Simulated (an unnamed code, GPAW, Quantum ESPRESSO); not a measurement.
# Simulated XPS, UPS and emission spectra of BeS

What would valence photoemission of BeS look like, and what sets its shape?

Calculated with the unnamed code, Quantum ESPRESSO 7.5 and GPAW 26.7.0; DFT, PBEsol, plane-wave PAW, default files, scalar-relativistic, in the first sound run; inputs show where later runs differ.

The database entry behind the starting cell differs from later determinations by our own check (0.1 to 0.3 % short, probably kX units), so it need not match the best structure at ambient conditions.

**1. Starting point**

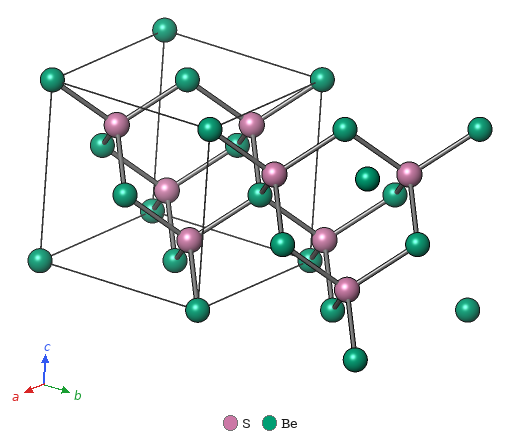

The starting structure, seen from a free direction (sulfur pink, beryllium teal). 1×2×1 cells are drawn. This picture shows the conventional cell, with its axes. Bonds to atoms that aren't drawn are left out. Some periodic images of atoms are drawn too.

**2. The base run**

First the ground state, then the DOS by atom and shell, which the cross sections turn into spectra. The DOS is taken on a denser mesh than the density.

Contents of input.yaml:

```yaml
crystal:
  lattice:
    - [0.0, 2.425, 2.425]
    - [2.425, 0.0, 2.425]
    - [2.425, 2.425, 0.0]
  atoms:
    - { symbol: S, position: [0.75, 0.75, 0.75] }
    - { symbol: Be, position: [0.0, 0.0, 0.0] }
kpoints:
  mp_grid: { grid: [10, 10, 10] }
  band_path:
    path:
      - [[0.0, 0.0, 0.0], [-0.5, -0.5, 0.0], [-0.375, -0.375, 0.25]]
      - [[-0.375, 0.0, 0.375], [0.0, 0.0, 0.0], [0.0, 0.0, 0.5], [-0.5, -0.25, 0.25], [-0.5, -0.5, 0.0]]
    npoints: 15
scf:
  occupations: { method: fermi_dirac, width: 0.02 }
  n_extra_bands: 8
hamiltonian:
  xc: pbesol
  pseudopotentials: { kind: paw }
output:
  forces: true
  stress: true
  dos:
    projected: true
    de: 0.05
    e_range: [-36, 12]
    nscf_kmesh: { grid: [18, 18, 18] }
  fatbands: true
```

On the command line:

```
$ dft run input.yaml --threads 4 --pin off --max-ram 8192MiB --backend cpu --events-out ev --progress --plain --runs-dir out
```

Numbers of over 12 decimals in the logs are rounded to 6 here.

What it wrote:

```text
scf.n_extra_bands = 8 over 4 filled bands (N_el = 8.0): the run solves 12 bands
Engine: dft, x86_64-unknown-linux-gnu
Pseudopotentials: kind: paw
Pseudopotential: S, paw, valence charge 6, recommended cutoff 420 eV (normal), S.paw
Pseudopotential: Be, paw, valence charge 2, recommended cutoff 420 eV (normal), Be.paw
Functional definition: PBEsol
  exchange = pbesol_x
  correlation = pbesol_c
Crystal: 2 atoms, lattice volume = 28.521 Å³
Basis set: ecut = 420 eV, 537 PW (Γ), exchange–correlation on 48×48×48 points (8 copies of the dense FFT grid, shifted against one another)
Bands: 12, of which v1, the nominal top of the filled ones, is band 4 counted from 1 (3 counted from 0)
Symmetry: 24 space group operations
Space group: F-43m (ITA 216), of the structure as read, at distance tolerance 3.1e-5 Å
k-points: 47 of 1000 (time reversal used)
Non-local potential: S, projectors of the file, l = 0: 2, l = 1: 2, l = 2: 2
Non-local potential: Be, projectors of the file, l = 0: 2, l = 1: 2, l = 2: 1
PAW form: soft (Blöchl's): semilocal exchange-correlation on the pseudo side does not see the compensation charge
PAW frozen core: S, regenerated for the run's functional, and the local potential with it (the file was generated under x = pbe(κ = 0.804, μ = 0.219515), c = pbe(β = 0.066725))
PAW frozen core: Be, regenerated for the run's functional, and the local potential with it (the file was generated under x = pbe(κ = 0.804, μ = 0.219515), c = pbe(β = 0.066725))
PAW one-centre angular grid: S, 110 points (default); XC on 64 Gauss nodes
PAW one-centre angular grid: Be, 110 points (default); XC on 64 Gauss nodes
Initial density: superposition of atomic densities (neutral atoms: chi_scale 0, normalization atom), corrected by the library's trained network
Initial wavefunctions: pseudopotential atomic-orbital guess
Functional: x = pbesol(κ = 0.804, μ = 0.123457), c = pbesol(β = 0.046)
SCF iter   1: F=—  HF=-977.444973 eV  |F-HF|=—  |Δ(HF+E_count)|=         —  Δρ=3.48e-3  dr2=4.76e-3  ethr=1.77e-3  ⟨swp⟩=5.5  Hψ=3863  notcnv=0  defer=1
preconditioner: auto → none  [insulator: Δε(μ)=2.883 eV  Ē_g=16.473 eV  σ=0.020 eV  W_gap=1.00  n_scr=0 (ndim 8)  ℏωp=19.7 eV  f_vac=0.000  D(μ)=0.00/eV (n_scr^D=0)  ε∞_Penn≈2.4]
SCF iter   2: F=—  HF=-977.443571 eV  |F-HF|=—  |Δ(HF+E_count)|=   1.40e-3  Δρ=1.16e-3  dr2=4.18e-4  ethr=5.94e-5  ⟨swp⟩=2.1  Hψ=1167  notcnv=0  defer=149
SCF iter   3: F=—  HF=-977.443639 eV  |F-HF|=—  |Δ(HF+E_count)|=   6.82e-5  Δρ=2.79e-4  dr2=1.55e-5  ethr=5.22e-6  ⟨swp⟩=2.0  Hψ=598  notcnv=0  defer=149
SCF iter   4: F=—  HF=-977.443670 eV  |F-HF|=—  |Δ(HF+E_count)|=   3.01e-5  Δρ=4.22e-5  dr2=2.30e-7  ethr=1.94e-7  ⟨swp⟩=2.0  Hψ=563  notcnv=0  defer=149
iter 5 did not close the SCF: its close was put off for the readings that it lacked (scf_convergence_deferred on its scf_iter line)
SCF iter   5: F=-977.443670 eV  HF=-977.443670 eV  |F-HF|=8.56e-10  |Δ(HF+E_count)|=   3.22e-7  Δρ=3.40e-6  dr2=1.59e-9  ethr=2.88e-9  ⟨swp⟩=2.4  Hψ=548  notcnv=0  defer=149
SCF iter   6: F=-977.443670 eV  HF=-977.443670 eV  |F-HF|=1.31e-10  |Δ(HF+E_count)|=   1.33e-9  Δρ=8.01e-7  dr2=2.07e-10  ethr=1.99e-11  ⟨swp⟩=5.0  Hψ=2625  notcnv=0
SCF 1 converged in 6 iterations: F = -977.443670 eV  dr2 = 2.07e-10
  greatest PAW one-centre occupation: 0.845 electrons in one spin orbital (limit 2), on the S atom at site 0 (counted from 0), in its partial waves of l = 0
NSCF: frozen V_eff on 92 k-points
NSCF: frozen V_eff on 195 k-points
SCF converged after 6 iterations
Free energy (F): -977.443670 eV
Harris-Foulkes:  -977.443670 eV  (|F-HF|=1.31e-10)
Internal energy: -977.443670 eV  (E = F + TS)
E sigma→0 (E₀):  -977.443670 eV
Fermi energy:    6.763945 eV
--- Per-component energies (eV) ---
  E_band       = 0.973955
  E_kinetic    = 127.936385
  E_local      = -115.145331  (includes V_loc(G=0)·N_el)
  E_nonlocal   = 32.897409
  E_hartree    = 35.163000
  E_xc         = -116.078792
  E_vxc        = -108.667175  (∫ρ·V_xc dr)
  E_paw        = -641.467433  (= ΣΔE_a)
  E_vpaw       = -6.373266  (= ΣTr[D̂ρ^β])
  E_aug_tail   = 0.000001  (compensation charges beyond the density's cutoff)
  E_ewald      = -300.820390
  E_core_change = 0.071481  (= ΣΔE_core)
  E_smearing   = -0.000000  (= −TS)
  E_closure    = 0.000000  (closes the sum)
  Σ components = -977.443670   (vs F -977.443670, Δ=0.00e0)
--- Forces (eV/Å), atoms counted from 1 ---
  atom   1  S     -0.00000000     0.00000000    -0.00000000
  atom   2  Be    -0.00000000     0.00000000     0.00000000
  max |Σ_I F_I| component: 3.19e-16 eV/Å
--- Stress (GPa, compression-positive) ---
       -0.713263      -0.000000      -0.000000
       -0.000000      -0.713263       0.000000
       -0.000000       0.000000      -0.713263
  P = ⅓ Tr σ = -0.7133 GPa (-7.133 kbar)
--- Band table (eV; the first three rows and the last of 47) ---
  k-point 0: bands = [-8.4116, 5.3014, 5.3014, 5.3014, 10.8843, 10.8843, 10.8843, 11.0070, ... 4 higher]
  k-point 1: bands = [-8.2963, 4.4622, 5.1669, 5.1669, 10.7911, 11.1251, 11.1251, 11.9453, ... 4 higher]
  k-point 2: bands = [-7.9671, 2.8046, 4.8619, 4.8619, 10.7520, 11.6065, 11.6065, 13.6173, ... 4 higher]
  k-point 46: bands = [-6.1791, 0.8314, 1.6042, 1.9568, 10.9691, 12.4768, 14.3632, 14.9106, ... 4 higher]
```

Wall time 1.6 s (4 threads of AMD EPYC 7B13 (Zen 3), shared host); peak memory 0.35 GiB; 5.3 s of CPU time.

This step gave:

```yaml
free_energy: -977.4437 eV
fermi_energy: 6.764 eV
symmetry_operations: 24
pressure: -0.7133 GPa
gap_on_the_k_mesh: 2.925 eV
zero_of_energy: valence-band maximum
share_of_occupied_states_in_no_projected_shell: 0.0391 of the occupied states in the window
gap_on_the_path: 2.925 eV
least_direct_gap_on_the_path: 5.532 eV
valence_top_on_path: 0 eV
```

Electronic bands along the path, in eV, zero at the valence-band maximum; v1 is the highest filled band, c1 the lowest empty one:

```csv
point,v4,v3,v2,v1,c1,c2,c3,c4
Γ,-13.71,0.00,0.00,0.00,5.58,5.58,5.58,5.71
X,-11.53,-5.07,-2.67,-2.67,2.92,4.78,12.68,12.68
U,-11.54,-4.59,-4.16,-2.21,4.20,7.38,10.46,11.26
jump to K,-11.54,-4.59,-4.16,-2.21,4.20,7.38,10.46,11.26
Γ,-13.71,0.00,0.00,0.00,5.58,5.58,5.58,5.71
L,-12.08,-5.86,-1.04,-1.04,5.36,6.45,6.45,10.98
W,-11.47,-4.28,-3.93,-3.40,6.31,7.93,8.32,8.78
X,-11.53,-5.07,-2.67,-2.67,2.92,4.78,12.68,12.68
```

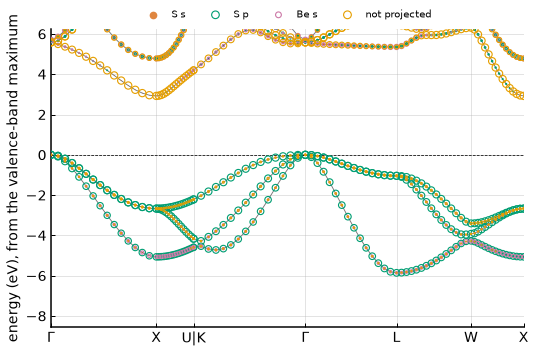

Electronic bands along the path; dots are coloured as in the legend, and their area grows with the weight.

The DOS has structure finer than the step of the table below, so its rows give means over 2 eV, whole bins alone (the curve runs from -15.2 to 13.4 eV). Peaks (eV: height): total -11.6: 2.47, -4.8: 2.36, 5.5: 2.18, 6.4: 2.07; S 3p -4.8: 1.91, -2.6: 1.45; S 3s -11.6: 2.40; Be 2s -4.8: 0.358, 5.5: 0.417, 6.9: 0.280, 8.5: 0.246; Be 2p* 5.5: 1.54, 6.4: 1.68, 10.1: 0.935, 10.7: 1.03.

* holds the states left over by the projection beside any projected weight of its own. The DOS by E, zero at the valence-band maximum; means over each step; values in states/eV/cell:

```
E (eV)   total     S 3p     S 3s   Be 2s   Be 2p*
   -14  0.0907  0.00156   0.0561  0.0328        0
   -12   0.909   0.0147    0.785   0.102  0.00525
   -10       0        0        0       0        0
    -8       0        0        0       0        0
    -6   0.213    0.178  0.00362  0.0270  0.00429
    -4    1.06    0.881   0.0362   0.111   0.0324
    -2    1.46     1.32   0.0145  0.0252   0.0971
     0   0.271    0.252  0.00115  9.1e-4   0.0173
     2  6.6e-4   2.1e-6   6.3e-6  7.8e-7   6.5e-4
     4   0.317  0.00921  0.00325  0.0155    0.289
     6    1.50   0.0917   0.0420   0.197     1.17
     8    1.16   0.0992   0.0288   0.182    0.850
    10   0.970   0.0645   0.0102   0.118    0.778
    12   0.932   0.0295  0.00663  0.0569    0.839
```

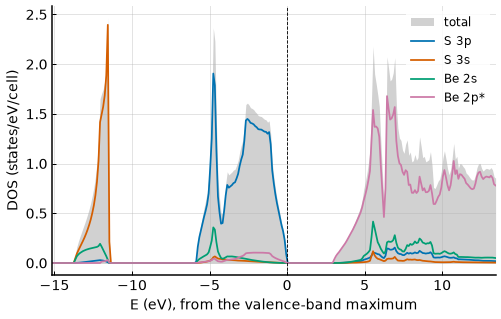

DOS, plotted against E.

This run's widths, added to any smearing of the DOS itself: Gaussian 0.45 eV, Lorentzian 0.05 eV. Intensity against binding energy, zero at the valence-band maximum; values in % of the maximum within 13 eV:

```
binding energy (eV)  21.2 eV  100 eV  1486.7 eV  5950 eV  9251.7 eV
                  0     8.43    6.94       1.48    0.329      0.209
                  2     97.6    80.3       17.5     4.38       3.01
                  4     46.6    40.2       10.1     3.96       3.32
                  6     4.04    3.35      0.740    0.216      0.161
                  8    0.156   0.189     0.0863   0.0657     0.0636
                 10   0.0692   0.310      0.261    0.252      0.251
                 12        -    89.5       87.6     87.5       87.4
                 14        -   0.887      0.738    0.725      0.723
```

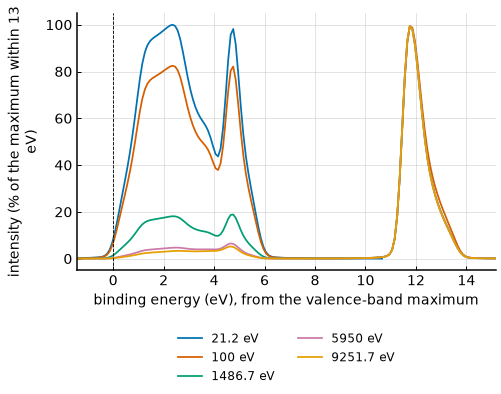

Intensity against binding energy.

Maxima picked by a test of local sharpness, so broad peaks and shoulders can be missing; peaks within 0.45 eV of a curve's cut are left out. Valence peaks, by row:

```csv
photon energy (eV),binding energy (eV),height (% of the maximum within 13 eV),main shell,its share (%)
21.2,4.732,98.77,S 3p,88.37
21.2,2.332,100,S 3p,95.91
100,11.78,100,S 3s,95.79
100,4.732,82.69,S 3p,88.22
100,2.382,82.48,S 3p,97.13
1487,11.78,100,S 3s,99.45
1487,4.732,19.06,S 3p,80.43
1487,2.382,18.15,S 3p,92.78
5950,11.78,100,S 3s,99.83
5950,4.682,6.535,S 3s,48.41
9252,11.78,100,S 3s,99.88
9252,4.682,5.223,S 3s,60.6
```

The intensity has structure finer than the step of the table below, so its rows give means over 1 eV, whole bins alone (the curve runs from -15.2 to 1.44 eV). Peaks (eV: height): S K-beta -4.8: 74.4, -2.2: 100.0; S L2,3 -11.8: 99.2.

Shapes are the site's partial DOS without matrix elements, which overweights lines from ligand s bands. Table of intensity by emission energy less the core level's binding energy, zero at the valence-band maximum; means over each step; values in % of the unpolarised maximum:

| emission energy less the core level's binding energy (eV) | S K-beta | S L2,3 |
| --- | --- | --- |
| -14 | 0.497 | 1.52 |
| -13 | 1.23 | 18.8 |
| -12 | 1.76 | 73.1 |
| -11 | 0.942 | 9.71 |
| -10 | 0.970 | 0.266 |
| -9 | 1.33 | 0.107 |
| -8 | 2.08 | 0.0610 |
| -7 | 4.04 | 0.0438 |
| -6 | 15.8 | 0.119 |
| -5 | 59.4 | 1.79 |
| -4 | 61.4 | 2.23 |
| -3 | 81.7 | 1.48 |
| -2 | 98.1 | 0.903 |
| -1 | 71.4 | 0.363 |
| 0 | 21.5 | 0.0457 |

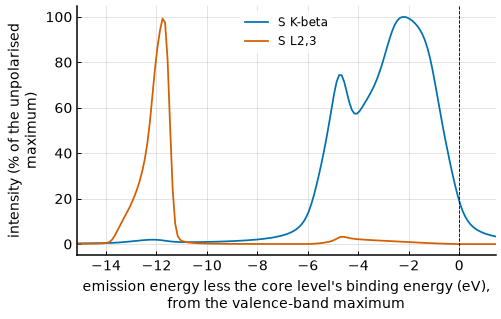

Intensity, plotted against emission energy less the core level's binding energy.

The broadened DOS, unweighted empty DOS has structure finer than the step of the table below, so its rows give means over 0.5 eV, whole bins alone (the curve runs from -0.957 to 12.7 eV). Peaks (eV: height): 5.64: 1.72, 6.74: 1.82.

The broadened DOS, unweighted empty DOS by E, zero at the valence-band maximum; means over each step:

```csv
E (eV),"broadened DOS, unweighted empty DOS (states/eV/cell)"
2.0,1.8e-6
2.5,0.00160
3.0,0.0416
3.5,0.151
4.0,0.290
4.5,0.477
5.0,0.836
5.5,1.53
6.0,1.40
6.5,1.58
7.0,1.64
7.5,1.22
8.0,1.10
8.5,1.10
9.0,1.04
9.5,0.884
10.0,0.948
10.5,1.01
11.0,1.02
11.5,0.927
12.0,0.888
```

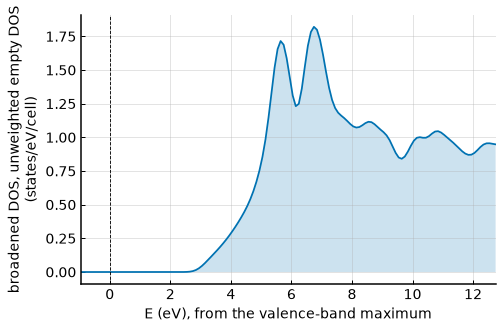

Broadened DOS, unweighted empty DOS, plotted against E.

Recipe: projected DOS times atomic cross section and asymmetry factor (linear light, 0° from the polarisation), occupied states only, Fermi edge at 20 K, a Lorentzian width of 0.05 eV growing by 0 eV per eV of binding energy, and a resolution of 0.45 eV. Curves are cut 10 eV under the photon energy, above any shell that the free atom's threshold puts out of reach, or at the lower edge of the window: 10.7 eV at 21.2 eV, 15.2 eV at 100 eV, 15.2 eV at 1486.7 eV, 15.2 eV at 5950 eV and 15.2 eV at 9251.7 eV. A star in tables and legends marks shells that hold the states left over by the projection (3.9 % of the filled ones), a stand-in for orbitals that the files don't project on. Matrix elements of the solid and inelastic losses aren't modelled, nor non-dipole terms, which matter above 3 keV.

Share of each shell in the spectrum's area (%), by photon energy:

| shell | 21.2 eV | 100 eV | 1486.7 eV | 5950 eV | 9251.7 eV |
| --- | --- | --- | --- | --- | --- |
| S 3s | 0.0 | 26.1 | 64.3 | 89.6 | 93.4 |
| S 3p | 94.0 | 69.7 | 34.7 | 9.9 | 6.1 |
| Be 2s | 4.0 | 4.0 | 1.0 | 0.5 | 0.4 |
| Be 2p* | 2.0 | 0.1 | 0.0 | 0.0 | 0.0 |

At this level the gap is 2.92 eV on the path.

**3. Another volume**

A changed volume shows how band widths and levels follow the bond length.

The cell differs from the one that the last finished run ended in (a 3.429 → 3.383 Å, b 3.429 → 3.383 Å, c 3.429 → 3.383 Å).

Edit input.yaml of step 2 so:

```diff
@@ -2,5 +2,5 @@
   lattice:
-    - [0.0, 2.425, 2.425]
-    - [2.425, 0.0, 2.425]
-    - [2.425, 2.425, 0.0]
+    - [0.0, 2.3922257121, 2.3922257121]
+    - [2.3922257121, 0.0, 2.3922257121]
+    - [2.3922257121, 2.3922257121, 0.0]
   atoms:
```

What it wrote:

```text
[...]
Crystal: 2 atoms, lattice volume = 27.380 Å³
Basis set: ecut = 420 eV, 531 PW (Γ), exchange–correlation on 48×48×48 points (8 copies of the dense FFT grid, shifted against one another)
Bands: 12, of which v1, the nominal top of the filled ones, is band 4 counted from 1 (3 counted from 0)
Symmetry: 24 space group operations
[...]
k-points: 47 of 1000 (time reversal used)
[...]
SCF iter   1: F=—  HF=-977.435721 eV  |F-HF|=—  |Δ(HF+E_count)|=         —  Δρ=3.68e-3  dr2=4.92e-3  ethr=1.77e-3  ⟨swp⟩=5.3  Hψ=3830  notcnv=0
[...]
SCF iter   6: F=-977.434386 eV  HF=-977.434386 eV  |F-HF|=4.51e-10  |Δ(HF+E_count)|=   1.11e-9  Δρ=1.40e-6  dr2=6.76e-10  ethr=4.53e-11  ⟨swp⟩=5.3  Hψ=2671  notcnv=0
SCF 1 converged in 6 iterations: F = -977.434386 eV  dr2 = 6.76e-10
[...]
NSCF: frozen V_eff on 92 k-points
[...]
SCF converged after 6 iterations
Free energy (F): -977.434386 eV
[...]
Internal energy: -977.434386 eV  (E = F + TS)
E sigma→0 (E₀):  -977.434386 eV
Fermi energy:    7.196370 eV
[...]
--- Stress (GPa, compression-positive) ---
        3.455188      -0.000000      -0.000000
       -0.000000       3.455188       0.000000
       -0.000000       0.000000       3.455188
  P = ⅓ Tr σ = 3.4552 GPa (34.552 kbar)
--- Band table (eV; the first three rows and the last of 47) ---
  k-point 0: bands = [-8.2143, 5.7816, 5.7816, 5.7816, 11.3408, 11.3408, 11.3408, 11.8337, ... 4 higher]
  k-point 1: bands = [-8.0928, 4.9088, 5.6377, 5.6377, 11.3480, 11.5950, 11.5950, 12.7078, ... 4 higher]
  k-point 2: bands = [-7.7445, 3.1831, 5.3138, 5.3138, 11.3393, 12.0976, 12.0976, 14.4061, ... 4 higher]
  k-point 46: bands = [-5.8180, 1.1249, 1.8919, 2.2392, 11.4661, 12.9757, 15.0151, 15.5752, ... 4 higher]
```

Run time: 1.6 s. Hardware: 4 threads; peak memory 0.36 GiB.

This step gave:

| Property | Result |
| --- | --- |
| free energy | -977.4344 eV |
| Fermi energy | 7.196 eV |
| pressure | 3.455 GPa |
| gap on the k-mesh | 2.829 eV |
| share of occupied states in no projected shell | 0.0394 of the occupied states in the window |
| gap on the path | 2.829 eV |
| least direct gap on the path | 5.55 eV |

Electronic bands along the path, in eV, zero at the valence-band maximum; v1 is the highest filled band, c1 the lowest empty one:

```csv
point,v4,v3,v2,v1,c1,c2,c3
Γ,-14.00,0.00,0.00,0.00,5.56,5.56,5.56
X,-11.66,-5.28,-2.81,-2.81,2.83,4.74,13.00
U,-11.67,-4.78,-4.39,-2.34,4.15,7.43,10.65
jump to K,-11.67,-4.78,-4.39,-2.34,4.15,7.43,10.65
Γ,-14.00,0.00,0.00,0.00,5.56,5.56,5.56
L,-12.25,-6.13,-1.10,-1.10,5.50,6.43,6.43
W,-11.59,-4.44,-4.15,-3.61,6.34,7.92,8.47
X,-11.66,-5.28,-2.81,-2.81,2.83,4.74,13.00
```

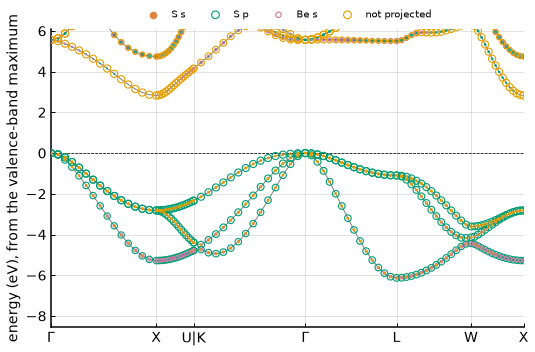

Electronic bands along the path; dots are coloured as in the legend, and their area grows with the weight.

The two runs compared:

| quantity | this run | base run | difference |
| --- | --- | --- | --- |
| gap on the path (eV) | 2.8294 | 2.9249 | -0.0955 |
| least direct gap on the path (eV) | 5.55 | 5.5317 | 0.0183 |
| gap on the k-mesh (eV) | 2.8294 | 2.9249 | -0.0956 |

One result that differs is the gap on the k-mesh, 2.83 eV against 2.92 eV.

[end of part 1 of 7]

[Logs are printed without paths, hosts, clocks, repeated set-up lines and the standing remarks that a program may print on its own settings, such as how far it seeks lower states.]

[Hosts, paths, dates, database ids (printed as entryN), source tags and the programs' standing remarks are cut or masked in the printed files.]

[Maps of the electrostatic potential energy from the unnamed code leave out the sawtooth potential of an applied field or a dipole correction, so their vacuum need not be flat; work functions include it.]

[Peak lists hold at most the 14 tallest peaks of each spectrum; further lines can be left out.]
